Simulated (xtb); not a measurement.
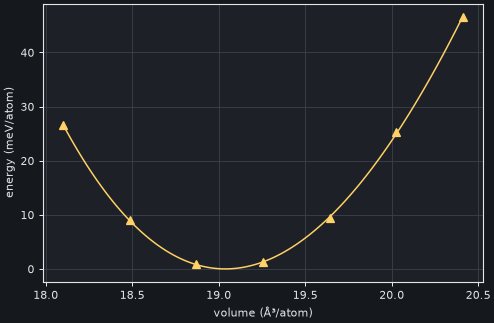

Energy against volume for Hf₂S, space group P6_3/mmc (No. 194).

A third-order Birch–Murnaghan fit gives V0 = 19.04 Å³/atom, B0 = 170 GPa and B′ = 4.0. The energy is 26.56 meV/atom at volume 18.10 Å³/atom and 46.57 meV/atom at 20.41 Å³/atom; the lowest computed point is at volume 18.87 Å³/atom (0.84 meV/atom).

Calculation (xtb 6.7.1): interatomic potential or force field; energies at scaled volumes of the given cell, shape and fractions fixed, counted from the fit's minimum, third-order Birch-Murnaghan fit.

method GFN-FF; potentials GFN FF.

Cell as given: a = 10.123 Å, b = 10.123 Å, c = 11.717 Å, α = 90.00°, β = 90.00°, γ = 120.00°; 54 atoms.

Keep in mind: periodic GFN-FF energy per atom depends on the supercell; shape and atomic fractions are frozen while scaling, which makes layered, chain and framework solids too stiff.

Timing: the xtb run behind this needed 1.7 s on one thread of Arm Neoverse N1. Command: `xtb POSCAR --gfnff --grad`. The host was shared, so the time is rough.
